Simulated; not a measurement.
## STM study: HfRu(100) (Pm-3m bulk, 8 atomic planes (those closer than 0.6 Å count as one), 11 Å, Hf-terminated)

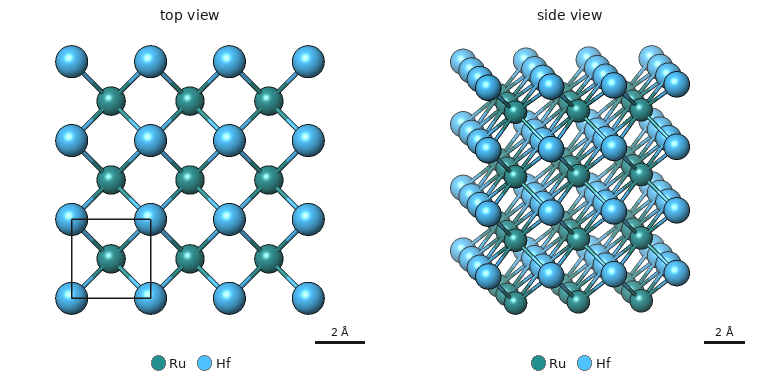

The relaxed structure from above and from the side.

The calculation used DFT PBE, scalar-relativistic, plane waves, PAW. Cutoff 420 eV, 15 × 15 k-points, Gaussian smearing 0.1 eV, dipole correction. The slab is a cut without reconstruction beyond its cell, at the source's lattice constants, with its lower half held fixed and the rest relaxed. No spin polarisation. Spin–orbit coupling is left out; with Hf it can shift levels and gaps. The run couldn't confirm all of its levels under its output density. The run warns that the functional's potential is rough in the thin density of the vacuum, where the tip is; weak contrasts and barriers may feel it.

Images follow the Tersoff–Hamann model: the current is the local density of the sample's states between the Fermi level and the bias, at the tip's centre. Bias windows are sharp sums over the levels of the k mesh.

The calculation's input:

```yaml
crystal:
  lattice:
    - [3.225, 0.0, 0.0]
    - [0.0, 3.225, 0.0]
    - [0.0, 0.0, 29.2874997345]
  atoms:
    - { symbol: Ru, position: [0.5, 0.5, 0.3072983383] }
    - { symbol: Hf, position: [0.0, 0.0, 0.3623559488] }
    - { symbol: Ru, position: [0.5, 0.5, 0.4174135693] }
    - { symbol: Hf, position: [0.0, 0.0, 0.4724711898] }
    - { symbol: Ru, position: [0.5, 0.5, 0.5287062401] }
    - { symbol: Hf, position: [0.0, 0.0, 0.5838449286] }
    - { symbol: Ru, position: [0.5, 0.5, 0.6420963956] }
    - { symbol: Hf, position: [0.0, 0.0, 0.6933918029] }
basis:
  ecutwfc: 420.0
  fft_grid_basis: typed
kpoints:
  mp_grid: { grid: [15, 15, 1] }
hamiltonian:
  xc: pbe
  pseudopotentials: { kind: paw }
scf:
  occupations: { method: gaussian, width: 0.1 }
output:
  forces: true
  eigenvalues: true
  band_densities:
    - { e_range: [-2.0, -1.0] }
    - { e_range: [-1.0, -0.5] }
    - { e_range: [-0.5, -0.25] }
    - { e_range: [-0.25, 0.0] }
    - { e_range: [0.0, 0.25] }
    - { e_range: [0.25, 0.5] }
    - { e_range: [0.5, 1.0] }
    - { e_range: [1.0, 1.5] }
  band_residual_tolerance: 1.0e-05
  write_potential: true
  elf: true
  write_density: true
  volumetric_format: npy
efield:
  axis: 3
  dipole_correction: true
  ramp_width: 0.04
checkpoint:
  read: start.run
  write: ck
  compress: false
  write_wavefunctions: false
  write_every: 100000
```

Run with:

```sh
dft run input.yaml --threads 1 --pin off --max-ram 2211MiB --backend cpu --events-out ev --progress --plain --runs-dir out
```

Run time of this step alone (it restarts from the relaxed density): 7.3 min on 1 thread of Arm Neoverse N1, on a shared host, peak memory 1 GiB.

## 1. One image

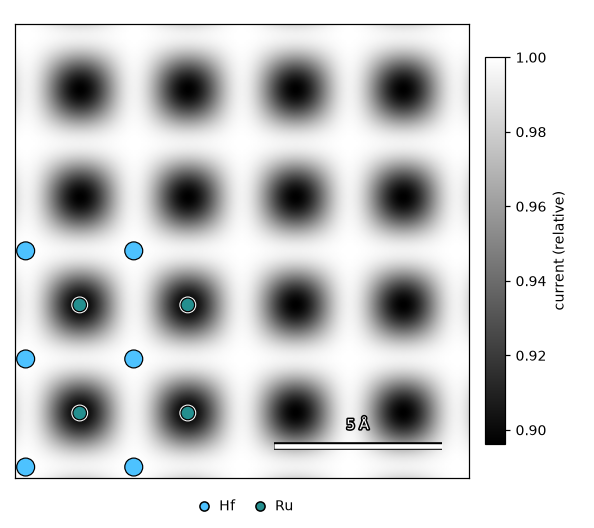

Constant-height image 4.0 Å above the topmost atom of this surface, sample bias +1.50 V. The atoms seen from above are drawn over one corner (deeper ones smaller).

Assign the bright and dark features to the surface structure.

Answer. The brightest spots lie over the top Hf atoms; the darkest points are over the sites above the Ru atoms 1.5 Å below the top plane. The brightest point carries 1.1 times the current of the darkest. So weak a contrast (1.12 times) depends on the k-mesh and on the tip.

## 2. Approach curves

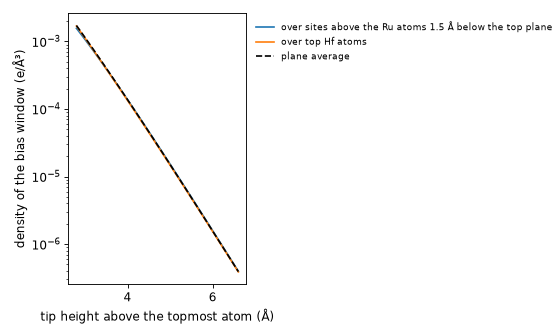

Approach curves over this surface at a sample bias of +0.50 V.

Estimate the decay constant and the apparent barrier, and compare with the vacuum level, which the run puts 4.20 eV above zero bias.

Answer. Near 4 Å the plane average falls as exp(−2.17 z/Å), a factor of 8.8 per ångström, which gives an apparent barrier of 4.5 eV (0.952 eV Å² times the slope squared). The upper edge of the window lies 3.70 eV under the vacuum level. The curve is still bending at 4 Å, since the potential hasn't yet risen to the vacuum level: further out the slope reaches 2.29 per Å, an apparent barrier of 5.0 eV. That far value is above 3.70 eV. At 4 Å the 0.25 eV of states nearest the upper edge carry 56 % of the density. The value exceeds even the 4.20 eV between the vacuum level and the deepest states of the window, so their depth alone doesn't explain it. States away from the zone centre decay faster, since their momentum along the surface adds to the barrier, and that may account for the rest.

## 3. Barrier map

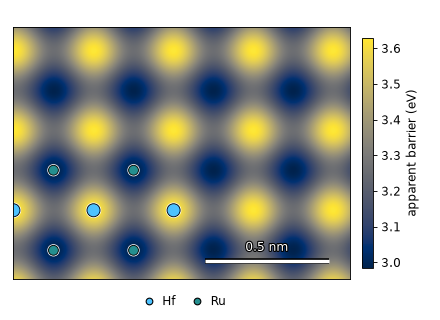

Map of the apparent barrier height, 0.952 eV Å² × (d ln I/dz)², 3.4 Å above this surface at −0.25 V; lighter colours are higher.

Where is the apparent barrier highest and lowest, and over what range?

Answer. It is highest, 3.6 eV, over the top Hf atoms, and lowest, 3.0 eV, over the sites above the Ru atoms 1.5 Å below the top plane. The vacuum level lies 4.20 eV above zero bias.

## 4. Bias series

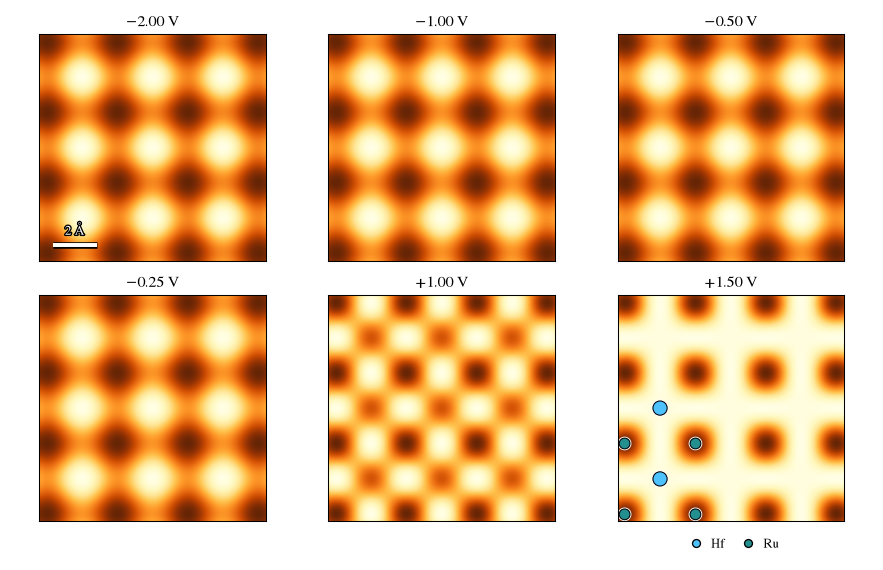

Constant-current images of this surface at 6 sample biases, each on its own colour scale; the last has the atoms seen from above drawn over one corner (deeper ones smaller).

How do the images change with bias?

Answer.
```tsv
bias	set point (e/Å³)	corrugation	brightest over
−2.00 V	1.1 × 10⁻³	4 pm	top Hf atoms
−1.00 V	1.0 × 10⁻³	5 pm	top Hf atoms
−0.50 V	1.0 × 10⁻³	7 pm	top Hf atoms
−0.25 V	8.8 × 10⁻⁴	8 pm	top Hf atoms
+1.00 V	6.4 × 10⁻⁴	5 pm	points 1.6 Å to the side of the top Hf atoms
+1.50 V	9.7 × 10⁻⁴	8 pm	points 1.6 Å to the side of the top Hf atoms and top Hf atoms
```

The slab has states at the Fermi level, so this model gives a current down to small biases. Its work function (top face) is 4.20 eV.

The weakest contrasts here depend on the k mesh and on the tip.
